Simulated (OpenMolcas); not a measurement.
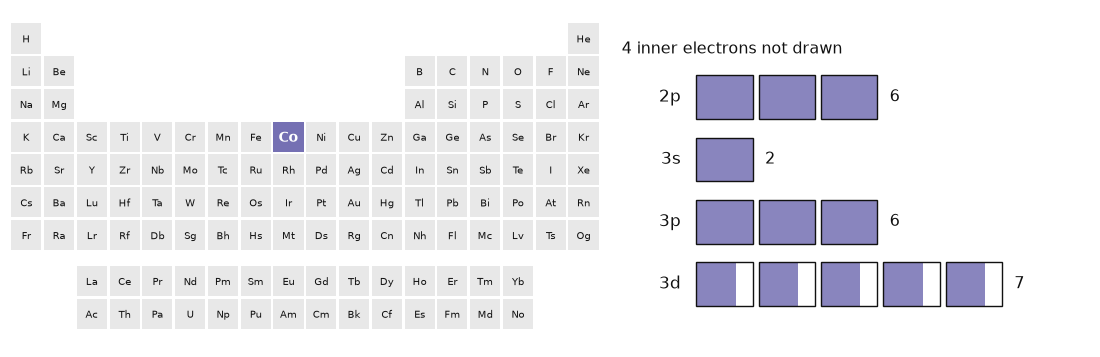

Left, the place of cobalt in the periodic table; right, the outer shells of the leading configuration of the lowest level: a box for each of the 2l + 1 orbitals, shaded by the share of the shell that is filled, with the electron count at the right.

**Multiconfigurational calculation for Co²⁺**

Co²⁺, among 5 point charges of −0.5 e at 2.06 Å, trigonal bipyramid (D3h), axial distortion 0.97, whose field is part of the energies. Computed at this level: state-averaged SS-CASPT2, IPEA shift 0.25, imaginary shift 0.1 hartree, closed shells 3s 3p correlated, active space 7 electrons in the shell 3d, basis ANO-RCC-VDZP, DKH2 scalar Hamiltonian, spin-orbit coupling by RASSI with atomic mean-field integrals (OpenMolcas).

**Input**
```
&GATEWAY
Coord
1

Co 0.0 0.0 0.0
Basis=ANO-RCC-VDZP
Group=NoSym
NoMove
AngMom=0.0 0.0 0.0
AMFI
XField
5 Angstrom 0
2.060000 0.000000 0.000000 -0.500000
-1.030000 1.784012 0.000000 -0.500000
-1.030000 -1.784012 0.000000 -0.500000
0.000000 0.000000 1.998200 -0.500000
0.000000 0.000000 -1.998200 -0.500000
&SEWARD
&RASSCF
FileOrb=start.orb
Symmetry=1
Spin=4
nActEl=7 0 0
Inactive=9
Ras2=5
CIRoot=10 10 1
SDav=10
CIMx=300
Iter=120 100
PrWF=0.3
OrbListing=Nothing
MaxOrb=0
>>> COPY $Project.JobIph JOB001
&RASSCF
FileOrb=start.orb
Symmetry=1
Spin=2
nActEl=7 0 0
Inactive=9
Ras2=5
CIRoot=40 40 1
SDav=40
CIMx=300
Iter=120 100
PrWF=0.3
OrbListing=Nothing
MaxOrb=0
>>> COPY $Project.JobIph JOB002
&RASSI
NrOfJobIphs=2 10 40
1 2 3 4 5 6 7 8 9 10
1 2 3 4 5 6 7 8 9 10 11 12 13 14 15 16 17 18 19 20 21 22 23 24 25 26 27
28 29 30 31 32 33 34 35 36 37 38 39 40
IphNames
JOB001
JOB002
EJob
SpinOrbit
DIPRint=1.0
SOCoupling=1000.0
Subsets=2
Property=9
'ANGMOM' 1 'ANGMOM' 2 'ANGMOM' 3 'MLTPL  1' 1 'MLTPL  1' 2 'MLTPL  1' 3
'AMFI' 1 'AMFI' 2 'AMFI' 3
SOProperty=3
'ANGMOM' 1 'ANGMOM' 2 'ANGMOM' 3
>>> COPY JOB001 $Project.JobIph
&CASPT2
Multistate=10 1 2 3 4 5 6 7 8 9 10
NoMult
Frozen=5
IPEA=0.25
Imaginary=0.1
MaxIter=60
WThr=0.0 0.3 0.05
PrWF=0.5
NoMix
>>> COPY JOB002 $Project.JobIph
&CASPT2
Multistate=40 1 2 3 4 5 6 7 8 9 10 11 12 13 14 15 16 17 18 19 20 21 22
23 24 25 26 27 28 29 30 31 32 33 34 35 36 37 38 39 40
NoMult
Frozen=5
IPEA=0.25
Imaginary=0.1
MaxIter=60
WThr=0.0 0.3 0.05
PrWF=0.5
NoMix
```

The file start.orb holds starting orbitals from an earlier step. A driver script formed the levels outside the program, from RASSI's spin-orbit matrix and the CASPT2 energies (for multi-state variants, the effective Hamiltonian), averaged over the components of each term or state. The log and the time are those of the CASPT2 step.

Run as:
```bash
OMP_NUM_THREADS=1 MOLCAS_MEM=1689 MOLCAS_PROJECT=a pymolcas a.inp > a.log  # once for each step of the input, in one work folder
```

**The program's output (extracts)**
```
--- CASPT2 ---
Orbital specifications:
      -----------------------

      Symmetry species                           1
                                                 a
      Frozen orbitals                            5
      Inactive orbitals                          4
      Active orbitals                            5
      Secondary orbitals                        20
      Deleted orbitals                           0
      Number of basis functions                 34
Type of calculation                        SS-CASPT2
      Fock operator                              state-specific
      IPEA shift                                 0.25
      Real shift                                 0.00
      Imaginary shift                            0.10
      The input orbitals will be transformed to quasi-canonical
Reference energy:       -1392.3109258769
      E2 (Non-variational):      -0.3920362371
      Shift correction:          -0.0001388954
      E2 (Variational):          -0.3921751325
      Total energy:           -1392.7031010094
      Residual norm:              0.0000001578
      Reference weight:           0.93867
      Contributions to the CASPT2 correlation energy
      Active & Virtual Only:         -0.1628200012
      One Inactive Excited:          -0.1687547701
      Two Inactive Excited:          -0.0604614659
Reference energy:       -1392.3109237580
      E2 (Non-variational):      -0.3920357752
      Shift correction:          -0.0001388883
      E2 (Variational):          -0.3921746635
      Total energy:           -1392.7030984215
      Residual norm:              0.0000001577
      Reference weight:           0.93867
      Contributions to the CASPT2 correlation energy
      Active & Virtual Only:         -0.1628195473
      One Inactive Excited:          -0.1687547443
      Two Inactive Excited:          -0.0604614837
::    CASPT2 Root  1     Total energy:  -1392.70310101
::    CASPT2 Root  2     Total energy:  -1392.70309842
::    CASPT2 Root  3     Total energy:  -1392.70038401
::    CASPT2 Root  4     Total energy:  -1392.69937352
::    CASPT2 Root  5     Total energy:  -1392.69937350
::    CASPT2 Root  6     Total energy:  -1392.69066967
::    CASPT2 Root  7     Total energy:  -1392.69070177
::    CASPT2 Root  8     Total energy:  -1392.62919230
::    CASPT2 Root  9     Total energy:  -1392.62295679
::    CASPT2 Root 10     Total energy:  -1392.62295645
--- CASPT2 ---
Orbital specifications:
      -----------------------

      Symmetry species                           1
                                                 a
      Frozen orbitals                            5
      Inactive orbitals                          4
      Active orbitals                            5
      Secondary orbitals                        20
      Deleted orbitals                           0
      Number of basis functions                 34
Type of calculation                        SS-CASPT2
      Fock operator                              state-specific
      IPEA shift                                 0.25
      Real shift                                 0.00
      Imaginary shift                            0.10
      The input orbitals will be transformed to quasi-canonical
Reference energy:       -1392.2250222089
      E2 (Non-variational):      -0.3984595841
      Shift correction:          -0.0001387796
      E2 (Variational):          -0.3985983638
      Total energy:           -1392.6236205727
      Residual norm:              0.0000004058
      Reference weight:           0.93786
      Contributions to the CASPT2 correlation energy
      Active & Virtual Only:         -0.1646552875
      One Inactive Excited:          -0.1719157146
      Two Inactive Excited:          -0.0618885820
Reference energy:       -1392.2250222088
      E2 (Non-variational):      -0.3984809272
      Shift correction:          -0.0001388498
      E2 (Variational):          -0.3986197770
      Total energy:           -1392.6236419857
      Residual norm:              0.0000004058
      Reference weight:           0.93785
      Contributions to the CASPT2 correlation energy
      Active & Virtual Only:         -0.1646570680
      One Inactive Excited:          -0.1719298102
      Two Inactive Excited:          -0.0618940489
::    CASPT2 Root  1     Total energy:  -1392.62362057
::    CASPT2 Root  2     Total energy:  -1392.62364199
::    CASPT2 Root  3     Total energy:  -1392.62338126
::    CASPT2 Root  4     Total energy:  -1392.62338124
::    CASPT2 Root  5     Total energy:  -1392.62306670
::    CASPT2 Root  6     Total energy:  -1392.62306396
::    CASPT2 Root  7     Total energy:  -1392.62304975
::    CASPT2 Root  8     Total energy:  -1392.62171393
::    CASPT2 Root  9     Total energy:  -1392.62175129
::    CASPT2 Root 10     Total energy:  -1392.60117026
::    CASPT2 Root 11     Total energy:  -1392.60117027
::    CASPT2 Root 12     Total energy:  -1392.59926150
::    CASPT2 Root 13     Total energy:  -1392.59523348
::    CASPT2 Root 14     Total energy:  -1392.59525591
::    CASPT2 Root 15     Total energy:  -1392.59518317
::    CASPT2 Root 16     Total energy:  -1392.59517743
::    CASPT2 Root 17     Total energy:  -1392.59333143
::    CASPT2 Root 18     Total energy:  -1392.59333452
::    CASPT2 Root 19     Total energy:  -1392.59900188
::    CASPT2 Root 20     Total energy:  -1392.59900142
::    CASPT2 Root 21     Total energy:  -1392.60237247
::    CASPT2 Root 22     Total energy:  -1392.58645381
::    CASPT2 Root 23     Total energy:  -1392.58645363
::    CASPT2 Root 24     Total energy:  -1392.59413356
::    CASPT2 Root 25     Total energy:  -1392.59413446
::    CASPT2 Root 26     Total energy:  -1392.59389928
::    CASPT2 Root 27     Total energy:  -1392.59227852
::    CASPT2 Root 28     Total energy:  -1392.59227805
::    CASPT2 Root 29     Total energy:  -1392.52527680
::    CASPT2 Root 30     Total energy:  -1392.52480211
```

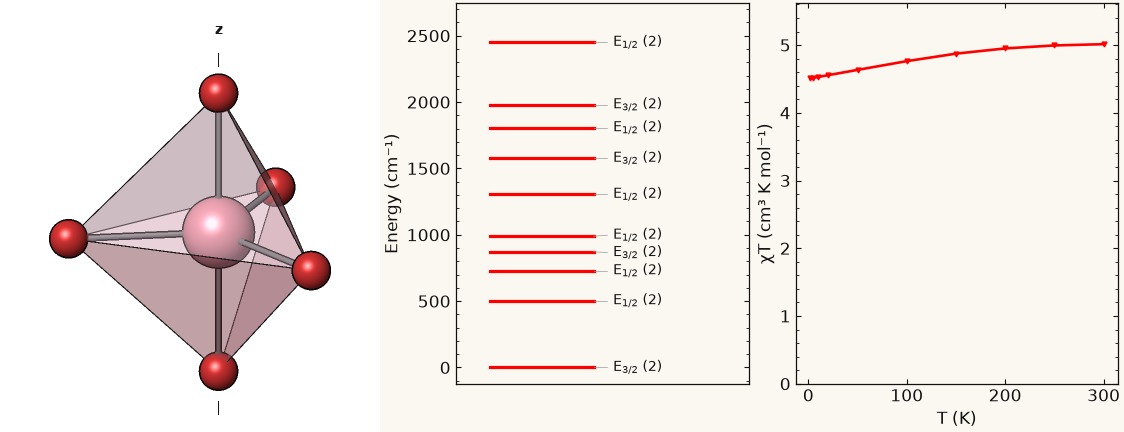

Co²⁺ (3d⁷) among 5 point charges of −0.5 e at 2.06 Å, arranged as: trigonal bipyramid (D3h), axial distortion 0.97, with its levels and susceptibility. Labels give the representation in O, Td, D4 or D3 as the site allows (double group for half-integer spin) where it could be assigned and, in brackets, the degeneracy; spin-free states, where drawn, share the zero of the spin-orbit levels. Powder susceptibility by Van Vleck's formula. The ground level is E₃/₂, a Kramers doublet, 100 % from states of spin multiplicity 4. Its principal g values are 0.00, 0.00 and 12.00, easy-axis. The next level lies at 502 cm⁻¹ (E₁/₂). χT is 4.51 cm³ K mol⁻¹ at 2 K and 5.01 at 300 K, an effective moment of 6.33 μB.

**Summary**

| quantity | value |
| --- | --- |
| outcome | converged |
| energy of the lowest spin-free term | −1392.70310 hartree |
| energy of the lowest spin-orbit level | −1392.70705 hartree |
| CASPT2 correlation energy | −0.3922 hartree |
| largest spread among components of a term | 12.6 cm⁻¹ |
| lowest reference weight | 0.933 |
| hardware | 1 CPU thread, shared host |
| wall time | 5.6 s |

**Remarks**

Limits: point charges lack covalency, field too small at true ligand charges; small active space favours high spin, ground spin may be wrong.
